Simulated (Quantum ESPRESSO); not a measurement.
# Bands by layer and vacuum level of trilayer T-ZrS2, part 2 of 5

Aim: the bands that angle-resolved photoemission would see on trilayer T-ZrS2, and the vacuum level.

Quantum ESPRESSO 7.5; DFT, PBEsol, plane waves, ultrasoft GBRV pseudopotentials, scalar-relativistic (the session's first sound run).

So far, gap on the k-mesh (eV): step 2 (relaxing the atoms) 0.895.

## 3. Self-consistent run

The self-consistent run comes first.

Contents of scf.in:

```
&control
  calculation = 'scf'
  prefix = 'pes'
  outdir = './tmp'
  pseudo_dir = './pp'
  tprnfor = .true.
/
&system
  ibrav = 0
  nat = 9
  ntyp = 2
  ecutwfc = 40.0
  ecutrho = 200.0
  occupations = 'smearing'
  nbnd = 48
  smearing = 'fd'
  degauss = 0.00147
/
&electrons
  conv_thr = 5.4e-08
  mixing_beta = 0.3
  electron_maxstep = 120
  mixing_mode = 'local-TF'
/
ATOMIC_SPECIES
S 32.0600 s_pbesol_v1.4.uspp.F.UPF
Zr 91.2240 zr_pbesol_v1.uspp.F.UPF
CELL_PARAMETERS angstrom
 3.629999010 0.000000000 0.000000000
 -1.814999510 3.143669900 0.000000000
 0.000000000 0.000000000 29.615640980
ATOMIC_POSITIONS crystal
S 0.333333330 0.666666670 0.735893160
Zr 0.000000000 0.000000000 0.687253600
S 0.666666670 0.333333330 0.638602420
S 0.333333330 0.666666670 0.548648160
Zr 0.000000000 0.000000000 0.500000000
S 0.666666670 0.333333330 0.451351840
S 0.333333330 0.666666670 0.361397580
Zr 0.000000000 0.000000000 0.312746400
S 0.666666670 0.333333330 0.264106840
K_POINTS automatic
12 12 1 0 0 0
```

Command:

```console
OMP_NUM_THREADS=1 mpirun -n 4 pw.x -nk 4 -in scf.in > scf.out
```

Log:

```text
[banner, memory and clock lines left out]
Program PWSCF v.7.5 starts

          URL

     Message from routine setup:
     using ibrav=0 with symmetry is DISCOURAGED, use correct ibrav instead

     G-vector sticks info

     bravais-lattice index     =            0
     lattice parameter (alat)  =       6.8597  a.u.
     unit-cell volume          =    2280.6633 (a.u.)^3
     number of atoms/cell      =            9
     number of atomic types    =            2
     number of electrons       =        72.00
     number of Kohn-Sham states=           48
     kinetic-energy cutoff     =      40.0000  Ry
     charge density cutoff     =     200.0000  Ry
     scf convergence threshold =      5.4E-08
     mixing beta               =       0.3000
     number of iterations used =            8  local-TF  mixing
     Exchange-correlation= SLA  PW   PSX  PSC
                           (   1   4  10   8   0   0   0)

     celldm(1)=   6.859704  celldm(2)=   0.000000  celldm(3)=   0.000000
     celldm(4)=   0.000000  celldm(5)=   0.000000  celldm(6)=   0.000000

     crystal axes: (cart. coord. in units of alat)
               a(1) = (   1.000000   0.000000   0.000000 )
               a(2) = (  -0.500000   0.866025   0.000000 )
               a(3) = (   0.000000   0.000000   8.158581 )

     reciprocal axes: (cart. coord. in units 2 pi/alat)
               b(1) = (  1.000000  0.577351 -0.000000 )
               b(2) = (  0.000000  1.154701  0.000000 )
               b(3) = (  0.000000 -0.000000  0.122570 )

     PseudoPot. # 1 for S  read from file:
     ./pp/s_pbesol_v1.4.uspp.F.UPF
     Pseudo is Ultrasoft + core correction, Zval =  6.0
     Generated by new atomic code, or converted to UPF format
     Using radial grid of  907 points,  6 beta functions with:
                l(1) =   0
                l(2) =   0
                l(3) =   1
                l(4) =   1
                l(5) =   2
                l(6) =   2
     Q(r) pseudized with  8 coefficients,  rinner =    1.300   1.300   1.300
                                                       1.300   1.300

     PseudoPot. # 2 for Zr read from file:
     ./pp/zr_pbesol_v1.uspp.F.UPF
     Pseudo is Ultrasoft + core correction, Zval = 12.0
     Generated by new atomic code, or converted to UPF format
     Using radial grid of  887 points,  6 beta functions with:
                l(1) =   0
                l(2) =   0
                l(3) =   1
                l(4) =   1
                l(5) =   2
                l(6) =   2
     Q(r) pseudized with  6 coefficients,  rinner =    1.200   1.200   1.200
                                                       1.200   1.200

     atomic species   valence    mass     pseudopotential
     S                 6.00    32.06000     S ( 1.00)
     Zr               12.00    91.22400     Zr( 1.00)

     12 Sym. Ops., with inversion, found

   Cartesian axes

     site n.     atom                  positions (alat units)
         1        S      tau(   1) = (  -0.0000000   0.5773500   6.0038440  )
         2        Zr     tau(   2) = (   0.0000000   0.0000000   5.6070142  )
         3        S      tau(   3) = (   0.5000000   0.2886750   5.2100896  )
         4        S      tau(   4) = (  -0.0000000   0.5773500   4.4761905  )
         5        Zr     tau(   5) = (   0.0000000   0.0000000   4.0792905  )
         6        S      tau(   6) = (   0.5000000   0.2886750   3.6823905  )
         7        S      tau(   7) = (  -0.0000000   0.5773500   2.9484914  )
         8        Zr     tau(   8) = (   0.0000000   0.0000000   2.5515668  )
         9        S      tau(   9) = (   0.5000000   0.2886750   2.1547370  )

     number of k points=    19  Fermi-Dirac smearing, width (Ry)=  0.0015
                       cart. coord. in units 2pi/alat
        k(    1) = (   0.0000000   0.0000000   0.0000000), wk =   0.0138889
        k(    2) = (   0.0000000   0.0962251   0.0000000), wk =   0.0833333
        k(    3) = (   0.0000000   0.1924502   0.0000000), wk =   0.0833333
        k(    4) = (   0.0000000   0.2886753   0.0000000), wk =   0.0833333
        k(    5) = (   0.0000000   0.3849004   0.0000000), wk =   0.0833333
        k(    6) = (   0.0000000   0.4811254   0.0000000), wk =   0.0833333
        k(    7) = (   0.0000000  -0.5773505   0.0000000), wk =   0.0416667
        k(    8) = (   0.0833333   0.1443376   0.0000000), wk =   0.0833333
        k(    9) = (   0.0833333   0.2405627   0.0000000), wk =   0.1666667
        k(   10) = (   0.0833333   0.3367878   0.0000000), wk =   0.1666667
        k(   11) = (   0.0833333   0.4330129   0.0000000), wk =   0.1666667
        k(   12) = (   0.0833333   0.5292380   0.0000000), wk =   0.1666667
        k(   13) = (   0.1666667   0.2886753   0.0000000), wk =   0.0833333
        k(   14) = (   0.1666667   0.3849004   0.0000000), wk =   0.1666667
        k(   15) = (   0.1666667   0.4811254   0.0000000), wk =   0.1666667
        k(   16) = (   0.1666667   0.5773505   0.0000000), wk =   0.0833333
        k(   17) = (   0.2500000   0.4330129   0.0000000), wk =   0.0833333
        k(   18) = (   0.2500000   0.5292380   0.0000000), wk =   0.1666667
        k(   19) = (   0.3333333   0.5773505   0.0000000), wk =   0.0277778

     Dense  grid:   109115 G-vectors     FFT dimensions: (  32,  32, 256)

     Smooth grid:    77895 G-vectors     FFT dimensions: (  27,  27, 225)

     Initial potential from superposition of free atoms

     starting charge      71.9939, renormalised to      72.0000

     negative rho (up, down):  1.835E-01 0.000E+00
     Starting wfcs are   63 randomized atomic wfcs

     per-process dynamical memory:   119.6 Mb

     Self-consistent Calculation

     iteration #  1     ecut=    40.00 Ry     beta= 0.30
     Davidson diagonalization with overlap
     ethr =  1.00E-02,  avg # of iterations =  2.8

     Threshold (ethr) on eigenvalues was too large:
     Diagonalizing with lowered threshold

     Davidson diagonalization with overlap
     ethr =  6.79E-04,  avg # of iterations =  1.5

     negative rho (up, down):  1.831E-01 0.000E+00

     total energy              =    -442.56889710 Ry
     estimated scf accuracy    <       0.50096518 Ry

     iteration #  2     ecut=    40.00 Ry     beta= 0.30
     Davidson diagonalization with overlap
     ethr =  6.96E-04,  avg # of iterations =  1.0

     negative rho (up, down):  1.846E-01 0.000E+00

     total energy              =    -442.43900106 Ry
     estimated scf accuracy    <       0.28978719 Ry

     iteration #  3     ecut=    40.00 Ry     beta= 0.30
     Davidson diagonalization with overlap
[...]
iteration # 12     ecut=    40.00 Ry     beta= 0.30
     Davidson diagonalization with overlap
     ethr =  1.80E-07,  avg # of iterations =  2.8

     negative rho (up, down):  1.911E-01 0.000E+00

     total energy              =    -442.49519032 Ry
     estimated scf accuracy    <       0.00011894 Ry

     iteration # 13     ecut=    40.00 Ry     beta= 0.30
     Davidson diagonalization with overlap
     ethr =  1.65E-07,  avg # of iterations =  2.1

     negative rho (up, down):  1.917E-01 0.000E+00

     total energy              =    -442.49522060 Ry
     estimated scf accuracy    <       0.00003261 Ry

     iteration # 14     ecut=    40.00 Ry     beta= 0.30
     Davidson diagonalization with overlap
     ethr =  4.53E-08,  avg # of iterations =  1.1

     negative rho (up, down):  1.911E-01 0.000E+00

     total energy              =    -442.49520295 Ry
     estimated scf accuracy    <       0.00001659 Ry

     iteration # 15     ecut=    40.00 Ry     beta= 0.30
     Davidson diagonalization with overlap
     ethr =  2.30E-08,  avg # of iterations =  3.0

     negative rho (up, down):  1.911E-01 0.000E+00

     total energy              =    -442.49520297 Ry
     estimated scf accuracy    <       0.00002091 Ry

     iteration # 16     ecut=    40.00 Ry     beta= 0.30
     Davidson diagonalization with overlap
     ethr =  2.30E-08,  avg # of iterations =  2.1

     negative rho (up, down):  1.912E-01 0.000E+00

     total energy              =    -442.49520764 Ry
     estimated scf accuracy    <       0.00000773 Ry

     iteration # 17     ecut=    40.00 Ry     beta= 0.30
     Davidson diagonalization with overlap
     ethr =  1.07E-08,  avg # of iterations =  2.0

     negative rho (up, down):  1.908E-01 0.000E+00

     total energy              =    -442.49520073 Ry
     estimated scf accuracy    <       0.00000598 Ry

     iteration # 18     ecut=    40.00 Ry     beta= 0.30
     Davidson diagonalization with overlap
     ethr =  8.31E-09,  avg # of iterations =  1.5

     negative rho (up, down):  1.906E-01 0.000E+00

     total energy              =    -442.49519999 Ry
     estimated scf accuracy    <       0.00000239 Ry

     iteration # 19     ecut=    40.00 Ry     beta= 0.30
     Davidson diagonalization with overlap
     ethr =  3.32E-09,  avg # of iterations =  2.0

     negative rho (up, down):  1.906E-01 0.000E+00

     total energy              =    -442.49520021 Ry
     estimated scf accuracy    <       0.00000026 Ry

     iteration # 20     ecut=    40.00 Ry     beta= 0.30
     Davidson diagonalization with overlap
     ethr =  3.63E-10,  avg # of iterations =  4.4

     negative rho (up, down):  1.906E-01 0.000E+00

     total energy              =    -442.49520029 Ry
     estimated scf accuracy    <       0.00000006 Ry

     iteration # 21     ecut=    40.00 Ry     beta= 0.30
     Davidson diagonalization with overlap
     ethr =  7.89E-11,  avg # of iterations =  2.2

     negative rho (up, down):  1.906E-01 0.000E+00

     End of self-consistent calculation

          k = 0.0000 0.0000 0.0000 (  9593 PWs)   bands (ev):

   -47.0094 -47.0094 -47.0033 -25.1343 -25.1342 -25.1306 -24.9619 -24.9619
   -24.9619 -24.9619 -24.9579 -24.9579 -11.1316 -10.9493 -10.7610  -9.9344
    -9.6485  -9.4345  -2.8651  -2.3569  -1.7351  -1.1189  -1.1189  -1.0757
    -1.0757  -1.0554  -1.0554   0.0561   0.9010   1.5051   1.5051   1.6261
     1.6261   1.7051   1.7051   1.7410   3.2588   3.2588   3.2906   3.2906
     3.3126   3.3126   4.1658   4.3316   4.4451   6.6995   6.7002   6.9675

          k = 0.0000 0.0962 0.0000 (  9644 PWs)   bands (ev):

   -47.0078 -47.0078 -47.0018 -25.1298 -25.1297 -25.1260 -24.9829 -24.9829
   -24.9789 -24.9664 -24.9664 -24.9623 -11.0545 -10.8747 -10.6862  -9.9337
    -9.6589  -9.4567  -2.7733  -2.3014  -1.6997  -1.3142  -1.1846  -1.1487
    -1.0795  -1.0307  -1.0048   0.3675   0.8936   1.0809   1.1507   1.2662
     1.2759   1.4093   1.5038   1.7787   3.3198   3.3644   3.3981   3.5189
     3.5554   3.5797   4.2467   4.4421   4.6109   6.3872   6.5831   6.6330

          k = 0.0000 0.1925 0.0000 (  9702 PWs)   bands (ev):

   -47.0037 -47.0037 -46.9977 -25.1174 -25.1174 -25.1137 -25.0395 -25.0395
   -25.0356 -24.9785 -24.9785 -24.9744 -10.8391 -10.6687 -10.4799  -9.9284
    -9.6855  -9.5154  -2.5294  -2.2086  -1.6780  -1.6169  -1.2705  -1.1922
    -0.9854  -0.9212  -0.8797   0.0157   0.1510   0.2286   0.8798   0.8878
[...]
k = 0.0000 0.2887 0.0000 (  9738 PWs)   bands (ev):

[...]
k = 0.0000 0.3849 0.0000 (  9776 PWs)   bands (ev):

[...]
k = 0.0000 0.4811 0.0000 (  9756 PWs)   bands (ev):

[...]
k = 0.0000-0.5774 0.0000 (  9762 PWs)   bands (ev):

[...]
k = 0.0833 0.1443 0.0000 (  9665 PWs)   bands (ev):

[...]
k = 0.0833 0.2406 0.0000 (  9720 PWs)   bands (ev):

[...]
k = 0.0833 0.3368 0.0000 (  9739 PWs)   bands (ev):

[...]
k = 0.0833 0.4330 0.0000 (  9767 PWs)   bands (ev):

[...]
k = 0.0833 0.5292 0.0000 (  9764 PWs)   bands (ev):

[...]
k = 0.1667 0.2887 0.0000 (  9741 PWs)   bands (ev):

[...]
k = 0.1667 0.3849 0.0000 (  9759 PWs)   bands (ev):

[...]
k = 0.1667 0.4811 0.0000 (  9765 PWs)   bands (ev):

[...]
k = 0.1667 0.5774 0.0000 (  9761 PWs)   bands (ev):

[...]
k = 0.2500 0.4330 0.0000 (  9771 PWs)   bands (ev):

[...]
k = 0.2500 0.5292 0.0000 (  9751 PWs)   bands (ev):

[...]
-0.0836   0.2671   0.2845   0.3726   3.8187   3.8766   3.9130   4.5870
     4.7272   4.8967   5.0421   5.0779   5.0998   6.6847   6.7862   6.9634

          k = 0.3333 0.5774 0.0000 (  9735 PWs)   bands (ev):

   -46.9838 -46.9838 -46.9778 -25.1702 -25.1702 -25.1699 -25.1699 -25.1665
   -25.1665 -25.0572 -25.0572 -25.0533  -9.7048  -9.7048  -9.7005  -9.7005
    -9.6164  -9.6164  -1.9853  -1.9853  -1.8873  -1.8873  -1.8816  -1.6866
    -1.6866  -1.6439  -1.3829  -0.3509  -0.3509  -0.3374  -0.2004  -0.2004
    -0.0496  -0.0496   0.0435   0.3413   3.9742   4.0456   4.1039   4.6724
     4.6724   4.8365   4.8365   4.9952   4.9952   6.9112   6.9112   7.1755

     the Fermi energy is     2.2210 ev

!    total energy              =    -442.49520034 Ry
     estimated scf accuracy    <       0.00000003 Ry
     smearing contrib. (-TS)   =      -0.00000000 Ry
     internal energy E=F+TS    =    -442.49520034 Ry

     The total energy is F=E-TS. E is the sum of the following terms:
     one-electron contribution =   -3190.67883544 Ry
     hartree contribution      =    1606.04263106 Ry
     xc contribution           =    -103.27280134 Ry
     ewald contribution        =    1245.41380538 Ry

     convergence has been achieved in  21 iterations

     negative rho (up, down):  1.906E-01 0.000E+00

     Forces acting on atoms (cartesian axes, Ry/au):

     atom    1 type  1   force =     0.00000000    0.00000000    0.00375123
     atom    2 type  2   force =     0.00000000    0.00000000    0.00312324
     atom    3 type  1   force =     0.00000000    0.00000000   -0.00028161
     atom    4 type  1   force =     0.00000000   -0.00000000    0.00037545
     atom    5 type  2   force =    -0.00000000    0.00000000    0.00000000
     atom    6 type  1   force =     0.00000000    0.00000000   -0.00037545
     atom    7 type  1   force =     0.00000000    0.00000000    0.00028161
     atom    8 type  2   force =     0.00000000   -0.00000000   -0.00312324
     atom    9 type  1   force =     0.00000000   -0.00000000   -0.00375123

     Total force =     0.006935     Total SCF correction =     0.000196

     XML data file, charge density, pseudopotentials, collected wavefunctions

                                        0.00s GPU  (     410 calls)
```

The job ended after 90 s (4 MPI ranks of Intel Xeon Platinum 8488C (Sapphire Rapids), shared host).

Numbers from this step:

```yaml
free_energy: -6020.4539 eV
fermi_energy: 2.221 eV
gap_on_the_k_mesh: 0.8636 eV
```

## 4. Planar potential and vacuum level

pp.x writes the bare plus Hartree potential and average.x takes its planar mean, whose flat part in the vacuum is the vacuum level.

Contents of pp.in:

```
&inputpp
  prefix = 'pes'
  outdir = './tmp'
  filplot = 'v.dat'
  plot_num = 11
/
```

Contents of average.in:

```
1
v.dat
1.0
400
3
3.779
```

Command:

```console
OMP_NUM_THREADS=1 pp.x -in pp.in > pp.out
OMP_NUM_THREADS=1 average.x < average.in > average.out
```

Log:

```text
[banner, memory and clock lines left out]
Program POST-PROC v.7.5 starts

          URL

     ./tmp/pes.save/

     IMPORTANT: XC functional enforced from input :
     Exchange-correlation= PBESOL
                           (   1   4  10   8   0   0   0)
     Any further DFT definition will be discarded
     Please, verify this is what you really want

     G-vector sticks info

     negative rho (up, down):  1.906E-01 0.000E+00

     Calling punch_plot, plot_num =  11
     Writing data to file  v.dat
     Message from routine chdens:
     namelist plot not found or invalid, exiting
```

It took 3.5 s on 1 MPI rank.

This step gave:

- ionisation potential, upper face: 6.276 eV
- upper vacuum level less the lowest empty level (Kohn–Sham affinity): 5.413 eV
- ionisation potential, lower face: 6.276 eV

The planar mean, electrostatic potential oscillates, so the rows of the table below give means over windows of 2 Å about each position, cut where the curve ends. Its maxima inside the range that stand out by 2 % of the span (Å: eV): 8.4: -5.91, 10.1: -5.98, 12.1: 5.11, 14.0: -5.96, 15.6: -5.96, 17.5: 5.11, 19.5: -5.98, 21.2: -5.91. Its minima: 7.9: -9.45, 9.3: -20.4, 10.7: -9.52, 13.4: -9.51, 14.8: -20.4, 16.2: -9.51, 19.0: -9.52, 20.4: -20.4, 21.7: -9.45.

From the valence-band maximum. Table of planar mean, electrostatic potential by z; means over each step:

| z (Å) | planar mean, electrostatic potential (eV) |
| --- | --- |
| 0 | 6.28 |
| 2 | 6.28 |
| 4 | 6.28 |
| 6 | 5.81 |
| 8 | -6.71 |
| 10 | -11.6 |
| 12 | 2.05 |
| 14 | -11.1 |
| 16 | -7.48 |
| 18 | 0.588 |
| 20 | -12.3 |
| 22 | -3.52 |
| 24 | 6.14 |
| 26 | 6.28 |
| 28 | 6.28 |

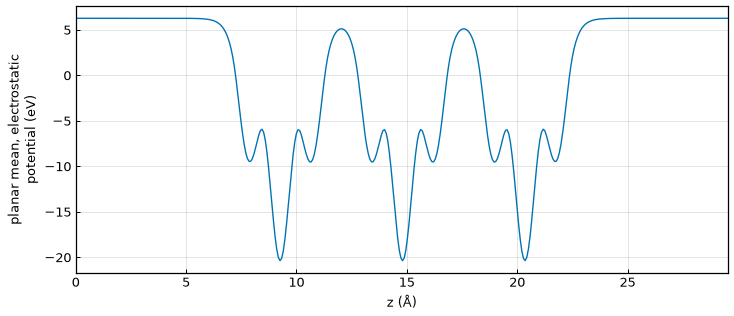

Planar mean, electrostatic potential, plotted against z.

(Continued in part 3 of 5.)

[Logs are printed without paths, hosts, clocks, repeated set-up lines and the standing remarks that a program may print on its own settings, such as how far it seeks lower states.]

[Hosts, paths, dates, database ids (printed as entryN), source tags and the programs' standing remarks are cut or masked in the printed files.]

[Maps of the electrostatic potential energy from the unnamed code leave out the sawtooth potential of an applied field or a dipole correction, so their vacuum need not be flat; work functions include it.]
